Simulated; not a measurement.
**C2Ta2: geometry relaxation**

C2Ta2, multiplicity 3, computed with UKS PBE-D4/def2-TZVP.

The geometry: PBE-D4/def2-TZVP start. Figures and captions count atoms from 1; the log counts them from 0 in places.

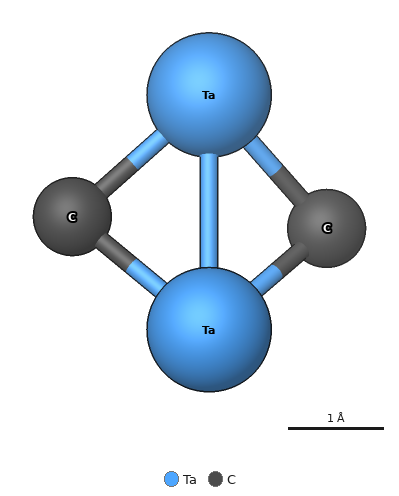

Fig. 1: The structure as given in the input (ball-and-stick view, seen at a tilt). Sticks mark near contacts. Bond lengths as drawn: C–Ta 1.93 Å and Ta–Ta 2.53 Å.

The input
```yaml
crystal:
  periodic: [false, false, false]
  atoms:
    - {symbol: Ta, position_ang: [0.838040, 0.834355, -0.515418]}
    - {symbol: Ta, position_ang: [-0.410940, -1.076859, 0.579324]}
    - {symbol: C, position_ang: [-0.057240, 0.718053, 1.188283]}
    - {symbol: C, position_ang: [-0.369860, -0.475549, -1.252189]}
basis:
  gaussian: {orbitals: def2-TZVP}
magnetization: {spin_polarized: true, initial_magnetization: 2}
hamiltonian: {xc: pbe, dispersion: d4}
scf: {lower_state_search: "off"}
output: {orbitals: {seedname: orbitals}}
relax: {f_tol: 0.02, max_steps: 100}
```

Hardware: 4 threads of Arm Neoverse V2, 23 GiB of memory available, shared host.

Launch command:
```bash
dft run in.yaml --threads 4 --pin off --events-out ev --progress --plain --max-ram 3916MiB
```

Output
```
Functional definition: PBE
  name "PBE"
  cite "Perdew, Burke & Ernzerhof, Phys. Rev. Lett. 77, 3865 (1996) doi:10.1103/PhysRevLett.77.3865"
  parent pbe
  parameter kappa = 0.804
  parameter beta = 0.06672455060314922
  exchange = pbe_x(kappa = kappa, mu = beta*pi^2/3)
  correlation = pbe_c(beta = beta)
these checks for a lower state are left out or cut short: stability, starts, cluster_reference, orbital_swaps, neighbouring_geometries, increment
1034 factors; their error is unknown
mean field evaluation 1: about -5127.7721 eV, gradient 9.5e1 eV
mean field evaluation 2: about -4834.1018 eV, gradient 1.9e2 eV
mean field evaluation 4: about -5166.9839 eV, gradient 3.0e1 eV
mean field evaluation 8: about -5171.3207 eV, gradient 1.3e0 eV
mean field evaluation 16: about -5171.3192 eV, gradient 3.1e-4 eV
mean field -5171.31921195 eV, -190.0424757931 hartree, gradient 3.3e-6 eV, S^2 2.009528; 0 other end points of the search recorded, 0 dependent functions left out
the calculation of the forces begins
reference -5171.31925206 eV, -190.0424772672 hartree; 20, 18 occupied and 122, 124 virtual orbitals, 1034 factors
relax step   1: F+E_penalty+E_count = -5171.47327262 eV  Δ(F+E_penalty+E_count) = +0.000e0 eV  max|allowed force component| = 1.930e0 eV/Å  Δτ_max = 0.0000 Å  (24 SCF iters, accepted)
these checks for a lower state are left out or cut short: stability, starts, cluster_reference, orbital_swaps, neighbouring_geometries, increment
1034 factors; their error is unknown
mean field evaluation 32: about -5171.6584 eV, gradient 1.4e-1 eV
mean field -5171.65942926 eV, -190.0549785485 hartree, gradient 2.6e-6 eV, S^2 2.010509; 0 other end points of the search recorded, 0 dependent functions left out
the calculation of the forces begins
reference -5171.65946887 eV, -190.0549800044 hartree; 20, 18 occupied and 122, 124 virtual orbitals, 1034 factors
relax step   2: F+E_penalty+E_count = -5171.81343220 eV  Δ(F+E_penalty+E_count) = -3.402e-1 eV  max|allowed force component| = 1.587e0 eV/Å  Δτ_max = 0.1952 Å  (34 SCF iters, accepted)
these checks for a lower state are left out or cut short: stability, starts, cluster_reference, orbital_swaps, neighbouring_geometries, increment
1034 factors; their error is unknown
mean field -5171.72845676 eV, -190.0575152626 hartree, gradient 2.6e-6 eV, S^2 2.008601; 0 other end points of the search recorded, 0 dependent functions left out
the calculation of the forces begins
reference -5171.72849644 eV, -190.0575167206 hartree; 20, 18 occupied and 122, 124 virtual orbitals, 1034 factors
relax step   3: F+E_penalty+E_count = -5171.88321588 eV  Δ(F+E_penalty+E_count) = -6.978e-2 eV  max|allowed force component| = 1.082e0 eV/Å  Δτ_max = 0.1068 Å  (33 SCF iters, accepted)
these checks for a lower state are left out or cut short: stability, starts, cluster_reference, orbital_swaps, neighbouring_geometries, increment
1034 factors; their error is unknown
mean field -5171.77878170 eV, -190.0593646698 hartree, gradient 1.8e-6 eV, S^2 2.008744; 0 other end points of the search recorded, 0 dependent functions left out
the calculation of the forces begins
reference -5171.77882095 eV, -190.0593661122 hartree; 20, 18 occupied and 122, 124 virtual orbitals, 1034 factors
relax step   4: F+E_penalty+E_count = -5171.93369119 eV  Δ(F+E_penalty+E_count) = -5.048e-2 eV  max|allowed force component| = 1.289e-1 eV/Å  Δτ_max = 0.0365 Å  (29 SCF iters, accepted)
these checks for a lower state are left out or cut short: stability, starts, cluster_reference, orbital_swaps, neighbouring_geometries, increment
1034 factors; their error is unknown
mean field evaluation 64: about -5171.7791 eV, gradient 1.0e-6 eV
mean field -5171.77909373 eV, -190.0593761368 hartree, gradient 1.1e-6 eV, S^2 2.008632; 0 other end points of the search recorded, 0 dependent functions left out
the calculation of the forces begins
reference -5171.77913300 eV, -190.0593775798 hartree; 20, 18 occupied and 122, 124 virtual orbitals, 1034 factors
relax step   5: F+E_penalty+E_count = -5171.93406131 eV  Δ(F+E_penalty+E_count) = -3.701e-4 eV  max|allowed force component| = 5.820e-2 eV/Å  Δτ_max = 0.0083 Å  (25 SCF iters, accepted)
these checks for a lower state are left out or cut short: stability, starts, cluster_reference, orbital_swaps, neighbouring_geometries, increment
1034 factors; their error is unknown
mean field -5171.77930230 eV, -190.0593838015 hartree, gradient 2.6e-6 eV, S^2 2.008670; 0 other end points of the search recorded, 0 dependent functions left out
the calculation of the forces begins
reference -5171.77934157 eV, -190.0593852446 hartree; 20, 18 occupied and 122, 124 virtual orbitals, 1034 factors
relax step   6: F+E_penalty+E_count = -5171.93424428 eV  Δ(F+E_penalty+E_count) = -1.830e-4 eV  max|allowed force component| = 1.302e-2 eV/Å  Δτ_max = 0.0065 Å  (24 SCF iters, accepted)
```

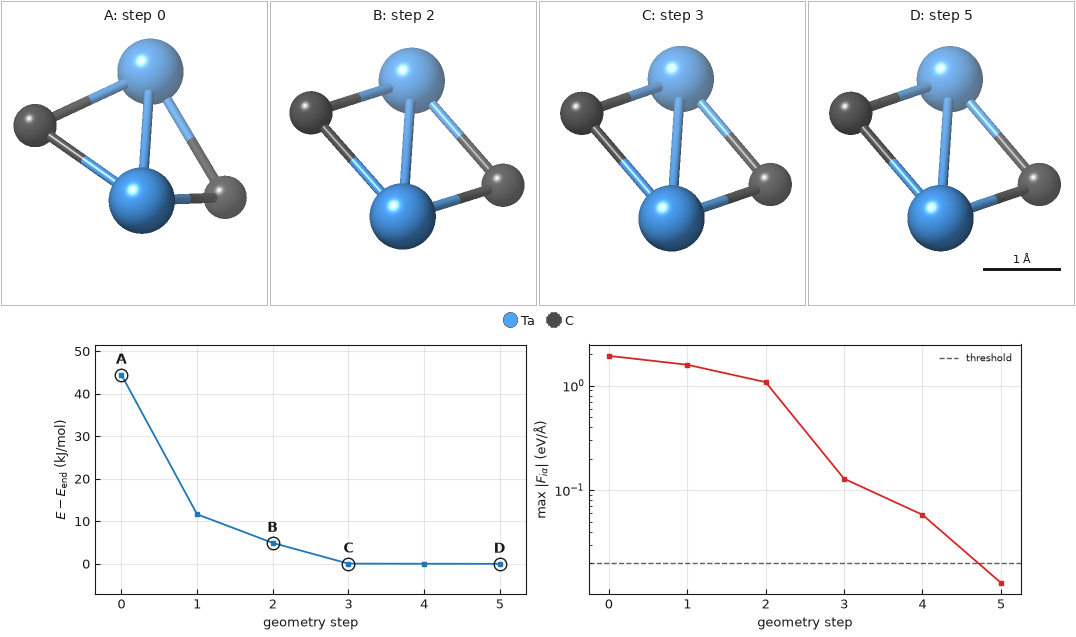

Fig. 2: Frames of the relaxation (ball-and-stick view, seen at a tilt) above the curves, on which the letters mark them (the first geometry is step 0 here and step 1 in the log).

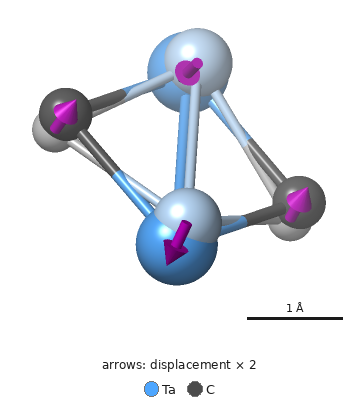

Fig. 3: Start (faint) and end (solid) with the displacements as pink arrows, magnified 2 times (ball-and-stick view, seen at a tilt). The two geometries are laid on each other by the best rigid fit. The largest moves after the best rigid fit, 0.26 Å, are those of Ta1 and Ta2. By element the largest moves are Ta 0.26 Å, C 0.25 Å. Among the contacts that change: Ta1–Ta2 2.532 → 2.729 Å, Ta1–C3 1.928 → 1.924 Å. Among the angles that change: Ta1–C3–Ta2 82.1° → 90.4°, Ta2–Ta1–C3 49.0° → 44.8°. Over 5 geometry steps the energy falls by 44.5 kJ/mol. The largest force component goes from 1.9 to 0.013 eV/Å. (Atoms are counted from 1 in the order of the input.)

```
Total energy: -5171.93428354 eV, -190.0650792573 hartree
Atom 0 at     0.674624     1.029225    -0.589799 Å, force     0.004913     0.013019    -0.006997 eV/Å
Atom 1 at    -0.671671    -1.030901     0.590240 Å, force    -0.010158    -0.010041     0.006212 eV/Å
Atom 2 at     0.153572     0.592823     1.210167 Å, force     0.003433     0.001605     0.006718 eV/Å
Atom 3 at    -0.156525    -0.591147    -1.210609 Å, force     0.001812    -0.004583    -0.005933 eV/Å
Dipole moment:     0.002364    -0.001342     0.000354 e Å
Checks for a lower state left out: stability, starts, cluster_reference, orbital_swaps, neighbouring_geometries, increment
```

Trajectory as extended XYZ (Å, eV, eV/Å), 6 frames, from step=1 to step=6
```
4
Properties=species:S:1:pos:R:3:forces:R:3 step=1 energy=-5171.47327
Ta    0.8380    0.8344   -0.5154    0.3975   1.9303  -0.9953
Ta   -0.4109   -1.0769    0.5793   -1.6579  -1.2149   0.8063
C    -0.0572    0.7181    1.1883    0.6522  -0.2735   0.2666
C    -0.3699   -0.4755   -1.2522    0.6082  -0.4419  -0.0777
4
Properties=species:S:1:pos:R:3:forces:R:3 step=2 energy=-5171.81343
Ta    0.7664    1.0009   -0.5877   -1.2492  -1.2049   0.7493
Ta   -0.6026   -1.0939    0.6122    0.5755   1.5874  -0.8501
C     0.0755    0.6477    1.2168    0.2157  -0.6540  -0.8956
C    -0.2394   -0.5546   -1.2414    0.4581   0.2715   0.9965
4
Properties=species:S:1:pos:R:3:forces:R:3 step=3 energy=-5171.88322
Ta    0.6604    1.0034   -0.5753    0.7069   1.0814  -0.6195
Ta   -0.6536   -1.0073    0.5764   -0.7067  -1.0815   0.6195
C     0.1544    0.6045    1.2315   -0.0219  -0.0831  -0.1700
C    -0.1612   -0.6006   -1.2325    0.0217   0.0832   0.1699
4
Properties=species:S:1:pos:R:3:forces:R:3 step=4 energy=-5171.93369
Ta    0.6768    1.0317   -0.5913   -0.0866  -0.1246   0.0720
Ta   -0.6730   -1.0339    0.5919    0.0790   0.1289  -0.0732
C     0.1531    0.5929    1.2097   -0.0007  -0.0191  -0.0341
C    -0.1569   -0.5907   -1.2103    0.0082   0.0148   0.0353
4
Properties=species:S:1:pos:R:3:forces:R:3 step=5 energy=-5171.93406
Ta    0.6686    1.0317   -0.5903    0.0425   0.0502  -0.0300
Ta   -0.6768   -1.0271    0.5890   -0.0284  -0.0582   0.0321
C     0.1591    0.5893    1.2103   -0.0020   0.0233   0.0383
C    -0.1509   -0.5940   -1.2091   -0.0121  -0.0153  -0.0405
4
Properties=species:S:1:pos:R:3:forces:R:3 step=6 energy=-5171.93424
Ta    0.6746    1.0292   -0.5898    0.0049   0.0130  -0.0070
Ta   -0.6717   -1.0309    0.5902   -0.0102  -0.0100   0.0062
C     0.1536    0.5928    1.2102    0.0034   0.0016   0.0067
C    -0.1565   -0.5911   -1.2106    0.0018  -0.0046  -0.0059
```

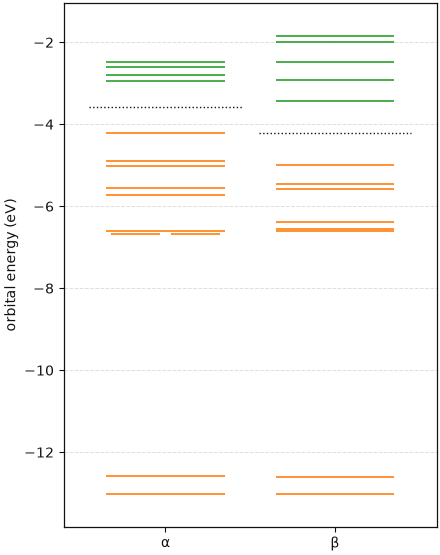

Fig. 4: Orbital energies near the frontier for α and β spins; the dotted line parts filled from empty levels, and levels within 0.02 eV of each other stand side by side. α: highest filled −4.20 eV, lowest empty −2.95 eV, 1.25 eV apart; β: highest filled −5.00 eV, lowest empty −3.42 eV, 1.58 eV apart.

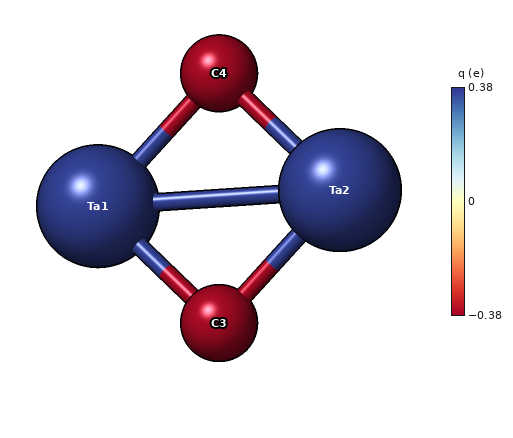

Fig. 5: Mulliken charges, as the colour of each atom (ball-and-stick view, seen at a tilt; atoms are numbered from 1 in the order of the input; Mulliken charges depend strongly on the basis). By element: Ta +0.36 and C −0.36 e.

Key numbers

| quantity | value |
| --- | --- |
| outcome | converged |
| total energy | −5171.9343 eV |
| mean-field energy | −5171.7793 eV |
| dispersion energy | −0.1549 eV |
| ⟨S²⟩ | 2.009 |
| HOMO (either spin) | −4.20 eV |
| LUMO (either spin) | −3.42 eV |
| largest force (length of the vector) at the end | 0.016 eV/Å |
| dipole moment | 0.01 D |
| wall time | 11 s (CPU time 39 s) |
| peak memory | 0.29 GiB |
